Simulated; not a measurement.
# Density of states of MoS₂

MoS₂ in the trigonal space group R3m, a = 3.160 Å and c = 18.450 Å. A PBE calculation by the program (a plane-wave cutoff of 420 eV and 10 × 10 × 10 k-points); the density of states was taken on 14 × 14 × 14 k-points. Zero is the top of the valence band.

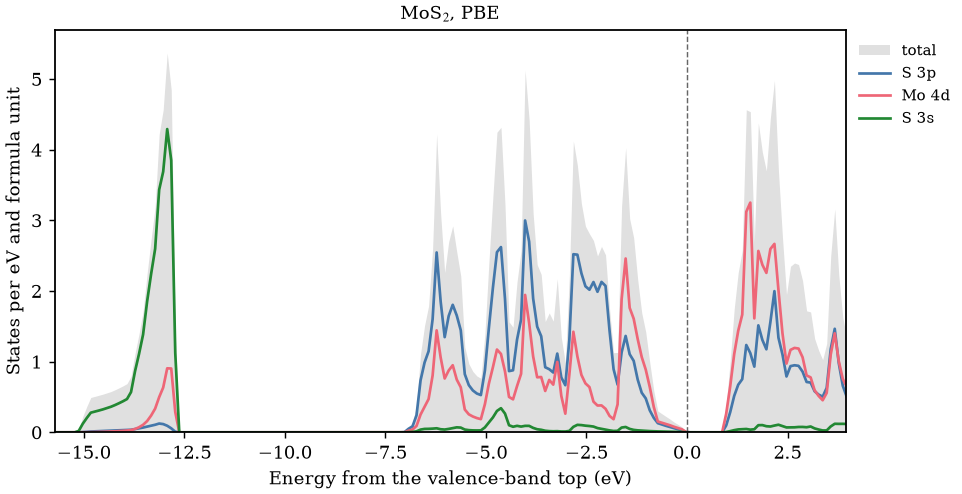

## Exercises

1. How wide is the gap?
2. Which shell makes up most of the top of the valence band?
3. What are the lowest empty states made of?

## Answers

1. About 1.0 eV.
2. A mix of Mo 4d (58 %) and S 3p (36 %), counted over the uppermost 1 eV.
3. Mainly Mo 4d (61 %) with S 3p (33 %), counted over 1.5 eV from the edge.

PBE as a rule gives too small a gap.

The run (SCF, fields at the nuclei and DOS, PBE, MoS2, 3 atoms, k-mesh 10×10×10, cutoff 420 eV, dense mesh 14×14×14) took 25 s on 2 threads of Arm Neoverse V1, shared host.
